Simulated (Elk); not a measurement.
## MgI2: optical spectrum from first principles

Aim: the dielectric function of MgI2, and the optical constants that follow from it. The cell comes from an older database entry, whose edges can differ from later determinations, mostly by under a per cent.

Main program and level: Elk 11.2.3 (patched build); DFT, LDA, all-electron APW+lo, Dirac cores, scalar-relativistic bands, independent-particle optical response without local fields.

The database entry behind the starting cell has ideal inner coordinates that were not refined, so it need not match the best structure at ambient conditions.

## (1) The structure

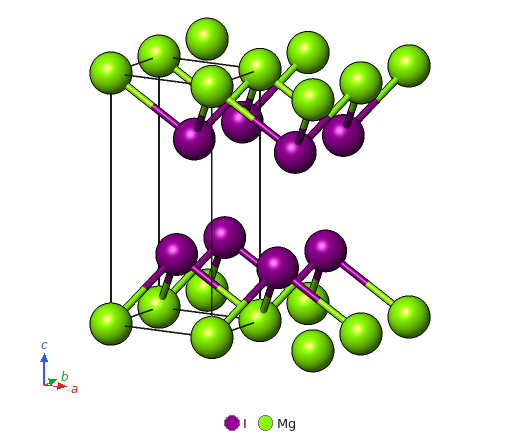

The cell as given, slightly off an axis (iodine purple, magnesium green). 2×2×1 cells are drawn. Bonds to atoms that aren't drawn are left out. Some periodic images of atoms are drawn too.

## (2) Ground state

The self-consistent density comes first; it also tells whether there is a gap, which decides the occupations and the need for a Drude term.

This step: DFT, LDA, all-electron APW+lo, Dirac cores, scalar-relativistic bands, ground state (Elk 11.2.3 (patched build)).

Contents of elk.in:

```
tasks
  0
  120

xctype
  3

nempty
  9

lorbcnd
  .true.

rgkmax
  7.0

swidth
  0.0018375

maxscl
  100

epsengy
  1e-05

sppath
  './'

avec
  7.823466155986 0.000000000000 0.000000000000
  -3.911733077993 6.775320436732 0.000000000000
  0.000000000000 0.000000000000 13.001315737425

atoms
  2
  'I.in'
  2
  0.666666666667 0.333333333333 0.750000000000   0.000 0.000 0.000
  0.333333333333 0.666666666667 0.250000000000   0.000 0.000 0.000
  'Mg.in'
  1
  0.000000000000 0.000000000000 0.000000000000   0.000 0.000 0.000

ngridk
  9 9 4
```

The run is started by

```bash
> OMP_NUM_THREADS=4 elk
```

Numbers of over 12 decimals in the logs are rounded to 6 here.

The log of the run:

```text
┌─────────────────────────┐
│ Elk code version 11.2.3 │
└─────────────────────────┘

All units are atomic (Hartree, Bohr, etc.)

┌─────────────────────────────────────────────────┐
│ Ground-state run starting from atomic densities │
└─────────────────────────────────────────────────┘

Lattice vectors :
   7.823466156       0.000000000       0.000000000
  -3.911733078       6.775320437       0.000000000
   0.000000000       0.000000000       13.00131574

Reciprocal lattice vectors :
  0.8031204049      0.4636817820      -0.000000000
   0.000000000      0.9273635640       0.000000000
   0.000000000      -0.000000000      0.4832730344

Unit cell volume      :    689.1541143
Brillouin zone volume :   0.3599343141

Muffin-tin inner radius fraction :   0.1000000000E-01

Nuclei treated as point charges

Species : 1 (I)
 parameters loaded from : I.in
 name : iodine
 nuclear charge    :   -53.00000000
 electronic charge :    53.00000000
 atomic mass :    231332.6972
 muffin-tin radius :    2.600000000
 number of radial points in muffin-tin :    597
 inner part over the whole radius :   0.9964907323E-02
 number on inner part of muffin-tin    :    426
 approximate nuclear radius :   0.9002358621E-04
 number of mesh points to nuclear radius :    216
 atomic positions (lattice), magnetic fields (Cartesian) :
  1 :  -0.33333333  0.33333333 -0.25000000    0.00000000  0.00000000  0.00000000
  2 :   0.33333333 -0.33333333  0.25000000    0.00000000  0.00000000  0.00000000

Species : 2 (Mg)
 parameters loaded from : Mg.in
 name : magnesium
 nuclear charge    :   -12.00000000
 electronic charge :    12.00000000
 atomic mass :    44305.30466
 muffin-tin radius :    2.200000000
 number of radial points in muffin-tin :    397
 inner part over the whole radius :   0.9753128076E-02
 number on inner part of muffin-tin    :    276
 approximate nuclear radius :   0.5710277704E-04
 number of mesh points to nuclear radius :    121
 atomic positions (lattice), magnetic fields (Cartesian) :
  1 :   0.00000000  0.00000000  0.00000000    0.00000000  0.00000000  0.00000000

Total number of atoms per unit cell :    3
Total muffin-tin volume :    191.8465914
 ratio of muffin-tin to unit cell volume :   0.2783798100

Spin treatment :
 spin-unpolarised

Number of Bravais lattice symmetries :   24
Number of crystal symmetries         :   12
Crystal has inversion symmetry
Real symmetric eigensolver will be used

k-point grid :      9     9     4
k-point offset :    0.000000000       0.000000000       0.000000000
k-point set is reduced with full crystal symmetry group
Total number of k-points :       43

Muffin-tin radius times maximum |G+k| :    7.000000000
 using average radius
Maximum |G+k| for APW functions       :    2.837837838
Maximum (1/2)|G+k|²                   :    4.026661797
Maximum |G| for potential and density :    12.00000000
Constant for pseudocharge density :    8
 order of it for each species :   15  15
 order of it for pair densities of each species (exact exchange by exxq0 0: 15) :   11   7
Radial integration step length :    1

G-vector grid sizes :     30    30    50
Number of G-vectors :    20047

Maximum angular momentum used for
 APW functions            :    8
 outer part of muffin-tin :    6
 inner part of muffin-tin :    2

Total nuclear charge    :   -118.0000000
Total core charge       :    74.00000000
Total valence charge    :    44.00000000
Total excess charge     :    0.000000000
Total electronic charge :    118.0000000

Effective Wigner radius, rₛ :    1.117159661

Number of empty states         :     27
Total number of valence states :     50
Total number of core states    :     74

Conduction state local-orbitals added automatically
Third-order local-orbitals added for an l without core states : F
Total number of local-orbitals :    185

Exchange-correlation functional :      3     0     0
 Perdew-Wang/Ceperley-Alder, Phys. Rev. B 45, 13244 (1992)
 gradient requirement :    0
 local density approximation (LDA)

Smearing type :    3
 Fermi-Dirac
Smearing width :   0.1837500000E-02
Effective electronic temperature (K) :    580.2366081

Mixing type :    3
 Broyden mixing, J. Phys. A: Math. Gen. 17, L317 (1984)

Kohn-Sham potential initialised from atomic data

┌──────────────────────────────┐
│ Self-consistent loop started │
└──────────────────────────────┘

┌─────────────────┐
│ Loop number : 1 │
└─────────────────┘

Energies :
 Fermi                       :     0.93068540871760E-02
 sum of occupied eigenvalues :     -8788.4951461640
 electron kinetic            :      15273.461083601
 core electron kinetic       :      14826.367454149
 Coulomb                     :     -29332.978423716
 Coulomb potential           :     -23563.020994982
 nuclear-nuclear             :     -1239.9195023987
 electron-nuclear            :     -32639.974498953
 Hartree                     :      4546.9155776358
 Madelung                    :     -17551.467926225
 xc potential                :     -498.93523478378
 exchange                    :     -356.18537048284
 correlation                 :     -11.108878666600
 electron entropic           :    -0.41516214488850E-11
 total energy                :     -14426.811589264

Density of states at Fermi energy :   0.5440052858E-07
 (states/Hartree/unit cell)

Estimated indirect band gap :   0.1313436382
 from k-point 1 to k-point 1
Estimated direct band gap   :   0.1313436382
 at k-point 1

Charges :
 core                        :    74.00000000
 valence                     :    44.00000000
 interstitial                :    5.574993877
 muffin-tins (core leakage)
  species : 1 (I)
   atom 1                    :    51.03878420     (  0.2016070860E-03)
   atom 2                    :    51.03878420     (  0.2016070860E-03)
  species : 2 (Mg)
   atom 1                    :    10.34743772     ( -0.1573064650E-05)
 total in muffin-tins        :    112.4250061
 total calculated charge     :    117.9995254
 total charge                :    118.0000000
 error                       :   0.4745764999E-03

┌─────────────────┐
│ Loop number : 2 │
└─────────────────┘

Energies :
 Fermi                       :     0.10273126017503E-01
 sum of occupied eigenvalues :     -8788.3854676795
 electron kinetic            :      15272.781612587
 core electron kinetic       :      14825.922727063
 Coulomb                     :     -29332.973386495
 Coulomb potential           :     -23563.048817879
 nuclear-nuclear             :     -1239.9195023987
 electron-nuclear            :     -32639.936807163
 Hartree                     :      4546.8829230665
 Madelung                    :     -17551.448977556
 xc potential                :     -498.11826238696
 exchange                    :     -356.18473833765
 correlation                 :     -11.108842561227
 electron entropic           :    -0.41518515139826E-11
 total energy                :     -14427.485354807

Density of states at Fermi energy :   0.5440196939E-07
 (states/Hartree/unit cell)

Estimated indirect band gap :   0.1312039161
 from k-point 1 to k-point 1
Estimated direct band gap   :   0.1312039161
 at k-point 1

Charges :
 core                        :    74.00000000
 valence                     :    44.00000000
 interstitial                :    5.576801144
 muffin-tins (core leakage)
  species : 1 (I)
   atom 1                    :    51.03746484     (  0.2015998607E-03)
   atom 2                    :    51.03746484     (  0.2015998607E-03)
  species : 2 (Mg)
   atom 1                    :    10.34826917     ( -0.1573064651E-05)
 total in muffin-tins        :    112.4231989
 total calculated charge     :    117.9995254
 total charge                :    118.0000000
 error                       :   0.4746437006E-03

RMS change in Kohn-Sham potential (target) :   0.7094186143E-01 (  0.1000000000E-05)
Absolute change in total energy (target)   :   0.6737655434     (  0.1000000000E-04)

[... 13 loops left out ...]

┌──────────────────┐
│ Loop number : 16 │
└──────────────────┘

Energies :
 Fermi                       :     0.112180
 sum of occupied eigenvalues :     -8777.3293886338
 electron kinetic            :      15274.306997130
 core electron kinetic       :      14827.033275613
 Coulomb                     :     -29333.252695638
 Coulomb potential           :     -23564.590624575
 nuclear-nuclear             :     -1239.9195023987
 electron-nuclear            :     -32638.988568741
 Hartree                     :      4545.6553755013
 Madelung                    :     -17550.957383351
 xc potential                :     -487.04576118877
 exchange                    :     -356.17192595320
 correlation                 :     -11.107325960649
 electron entropic           :    -0.41550860700507E-11
 total energy                :     -14426.224950423

Density of states at Fermi energy :   0.5440060872E-07
 (states/Hartree/unit cell)

Estimated indirect band gap :   0.1220239072
 from k-point 1 to k-point 18
Estimated direct band gap   :   0.1237203514
 at k-point 1

Charges :
 core                        :    74.00000000
 valence                     :    44.00000000
 interstitial                :    5.670051529
 muffin-tins (core leakage)
  species : 1 (I)
   atom 1                    :    50.96754196     (  0.1984135923E-03)
   atom 2                    :    50.96754196     (  0.1984135923E-03)
  species : 2 (Mg)
   atom 1                    :    10.39486454     ( -0.1573064650E-05)
 total in muffin-tins        :    112.3299485
 total calculated charge     :    117.9995251
 total charge                :    118.0000000
 error                       :   0.4748516455E-03

RMS change in Kohn-Sham potential (target) :   0.7939309487E-08 (  0.1000000000E-05)
Absolute change in total energy (target)   :   0.4178769814E-05 (  0.1000000000E-04)

Convergence targets achieved

┌──────────────────┐
│ Loop number : 17 │
└──────────────────┘

Energies :
 Fermi                       :     0.112180
 sum of occupied eigenvalues :     -8777.3293887979
 electron kinetic            :      15274.306996867
 core electron kinetic       :      14827.033275606
 Coulomb                     :     -29333.252695512
 Coulomb potential           :     -23564.590624631
 nuclear-nuclear             :     -1239.9195023987
 electron-nuclear            :     -32638.988568476
 Hartree                     :      4545.6553753621
 Madelung                    :     -17550.957383197
 xc potential                :     -487.04576103403
 exchange                    :     -356.17192594880
 correlation                 :     -11.107325960772
 electron entropic           :    -0.41550857403497E-11
 total energy                :     -14426.224950555

Density of states at Fermi energy :   0.5440060715E-07
 (states/Hartree/unit cell)

Estimated indirect band gap :   0.1220239079
 from k-point 1 to k-point 18
Estimated direct band gap   :   0.1237203533
 at k-point 1

Charges :
 core                        :    74.00000000
 valence                     :    44.00000000
 interstitial                :    5.670051522
 muffin-tins (core leakage)
  species : 1 (I)
   atom 1                    :    50.96754197     (  0.1984135932E-03)
   atom 2                    :    50.96754197     (  0.1984135932E-03)
  species : 2 (Mg)
   atom 1                    :    10.39486454     ( -0.1573064652E-05)
 total in muffin-tins        :    112.3299485
 total calculated charge     :    117.9995251
 total charge                :    118.0000000
 error                       :   0.4748516491E-03

┌──────────────────────────────┐
│ Self-consistent loop stopped │
└──────────────────────────────┘

Warning : core states of species 1 leak from the muffin-tin :   0.1984135932E-03

Wrote STATE.OUT
```

Wall time 14 s (4 threads of Arm Neoverse V2, shared host); peak memory 0.11 GiB.

This step gave:

* total energy: -14426 Ha
* Fermi energy: 3.053 eV
* DOS at the Fermi level: 2.00e-9 states/eV/cell
* gap on the k-mesh: 3.320 eV
* direct gap on the mesh: 3.367 eV

There is a gap, 3.32 eV on this mesh (points off the mesh can give less), so no carriers' term is needed.

## (3) Independent particles

With the density converged, the vertical transitions are summed over the zone.

This step: DFT, LDA, all-electron APW+lo, Dirac cores, scalar-relativistic bands, independent-particle optical response without local fields (Elk 11.2.3 (patched build)).

elk.in: that of step 2 with these lines changed.

```diff
@@ -1,4 +1,7 @@
 tasks
-  0
-  120
+  121
+
+optcomp
+  1 1
+  3 3
 
@@ -17,9 +20,7 @@
 swidth
-  0.0018375
+  0.0055124
 
-maxscl
-  100
-
-epsengy
-  1e-05
+wplot
+  400 100 0
+  0.0 0.58799
```

The run is started by

```bash
> OMP_NUM_THREADS=4 elk
```

The log of the run:

```text
┌─────────────────────────────────┐
│ Elk code version 11.2.3 started │
└─────────────────────────────────┘

┌────────────────────┐
│ Current task : 121 │
└────────────────────┘

Info(dielectric):
 dielectric tensor written to EPSILON_ij.OUT
 optical conductivity written to SIGMA_ij.OUT
 for components
  i = 1, j = 1
  i = 3, j = 3

┌──────────────────┐
│ Elk code stopped │
└──────────────────┘
```

It took 1.3 s on 4 threads; peak memory 0.03 GiB; 5.1 s of CPU time.

Numbers from this step:

| Item | Value |
| --- | --- |
| electronic dielectric constant ε∞, mean over x, y and z (by symmetry where fewer were run) | 5.123 |

Sum at mesh points, not converged in k; values under the direct gap are tails of Lorentzian lines. The Im ε by photon energy; read off at these points:

```csv
photon energy (eV),E ∥ x,E ∥ z
0.0,0,0
1.0,0.0370,0.0345
2.0,0.0947,0.0878
3.0,0.280,0.252
4.0,2.15,2.43
5.0,8.06,4.63
5.4,8.62,5.62
6.0,8.03,11.9
7.0,9.08,8.15
8.0,5.43,5.63
9.0,2.89,2.53
10.0,2.21,2.02
11.0,1.46,1.47
12.0,0.988,1.07
13.0,0.839,0.864
14.0,0.537,0.673
15.0,0.600,0.576
```

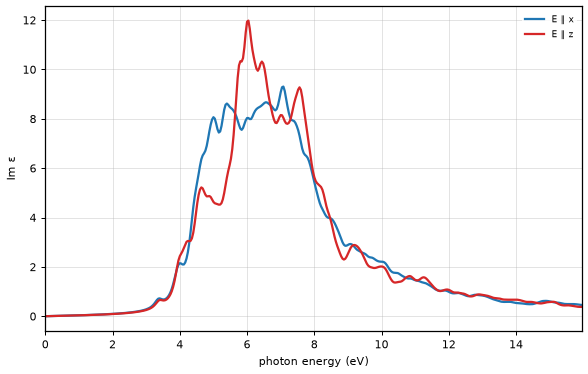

Im ε against photon energy.

The reflectivity at normal incidence has structure finer than the step of the table below, so its rows give means over 1 eV, whole bins alone (the curve runs from 0 to 16.0 eV). Peaks (eV: height): E ∥ x 8.1: 48.0, 13.4: 39.1, 15.4: 24.5; E ∥ z 8.6: 55.9, 9.5: 48.7, 10.3: 48.7, 11.6: 44.3, 15.3: 30.0.

Sum at mesh points, not converged in k. The reflectivity at normal incidence by photon energy; means over each step:

```
photon energy (eV)  E ∥ x (%)  E ∥ z (%)
                 1       15.5       15.1
                 2       16.8       16.4
                 3       19.8       19.2
                 4       26.0       24.7
                 5       32.0       27.4
                 6       32.8       37.4
                 7       38.9       38.2
                 8       46.0       49.7
                 9       44.3       48.3
                10       42.7       45.5
                11       42.3       37.8
                12       40.9       39.7
                13       36.9       34.4
                14       32.7       31.3
                15       22.8       27.3
```

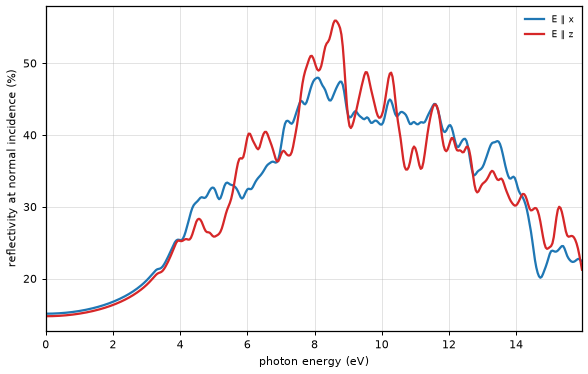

Reflectivity at normal incidence, plotted against photon energy.

The loss function −Im 1/ε at q → 0 has structure finer than the step of the table below, so its rows give means over 1 eV, whole bins alone (the curve runs from 0 to 16.0 eV). Peaks (eV: height): E ∥ x 14.5: 1.96.

Sum at mesh points, not converged in k; values under the direct gap are tails of Lorentzian lines. The loss function −Im 1/ε at q → 0 by energy loss; means over each step:

```csv
energy loss (eV),E ∥ x,E ∥ z
1,0.00134,0.00131
2,0.00296,0.00289
3,0.00744,0.00712
4,0.0227,0.0270
5,0.0659,0.0583
6,0.101,0.0734
7,0.115,0.120
8,0.151,0.124
9,0.230,0.217
10,0.305,0.314
11,0.410,0.462
12,0.600,0.608
13,0.858,0.894
14,1.48,1.26
15,1.75,1.75
```

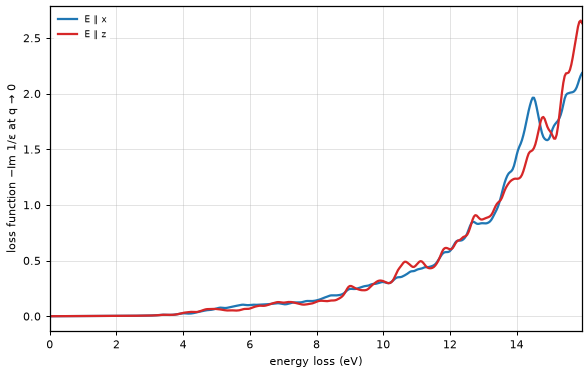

Loss function −Im 1/ε at q → 0, plotted against energy loss.

From ε follow the optical constants at some laser and lamp lines:

```
wavelength (nm)   n x    k x  R (%) x   1/α x   n z    k z  R (%) z   1/α z
           1064  2.31  0.010     15.6  8.8 µm  2.28  0.009     15.2  9.3 µm
            800  2.34  0.014     16.0  4.7 µm  2.31  0.013     15.6  4.9 µm
            633  2.38  0.019     16.7  2.6 µm  2.35  0.018     16.2  2.8 µm
            532  2.44  0.026     17.5  1.6 µm  2.40  0.024     17.0  1.7 µm
            450  2.53  0.039     18.7  916 nm  2.49  0.036     18.2  986 nm
            365  2.71  0.133     21.4  218 nm  2.67  0.122     20.8  237 nm
            248  3.01  1.341     32.6   15 nm  2.79  0.832     25.8   24 nm
```

Below the direct gap, k and the depth come from the tails of the Lorentzian lines, not from transitions.

Rows near the edge hang on the gap, which this functional as a rule makes too small, and phonon-assisted absorption is left out.

## (4) Outcome

```yaml
electronic_dielectric_constant_eps_infinity_mean_over_x_y_and_z_by_symmetry_where_fewer_were_run_independent_particles: 5.12
```

**Reading.** At this level (LDA, independent particles) MgI2 has a mean ε∞ = 5.12 and n = 2.29 at 1550 nm (E ∥ x). On the mesh the gap is 3.32 eV and the least direct gap 3.37 eV. The static values by axis are 5.16 (x), 5.05 (z). Excitons and phonon-assisted transitions are missing, and so are local fields; LDA gaps are as a rule too small, which pulls the onset down and ε∞ up. Spin-orbit coupling is left out although heavy atoms are present. The sum runs over mesh points 0.23 Å⁻¹ apart with no interpolation, so peaks are partly noise of the mesh and static values carry its error. Besides steps told in other documents, this task had 1 step that ran out of time; those not told in a step above aren't shown.

[Machine, clock and banner lines and Python warnings are left out of the logs.]

[Logs are printed without paths, hosts, clocks, repeated set-up lines and the standing remarks that a program may print on its own settings, such as how far it seeks lower states.]

[Hosts, paths, dates, database ids (printed as entryN), source tags and the programs' standing remarks are cut or masked in the printed files.]
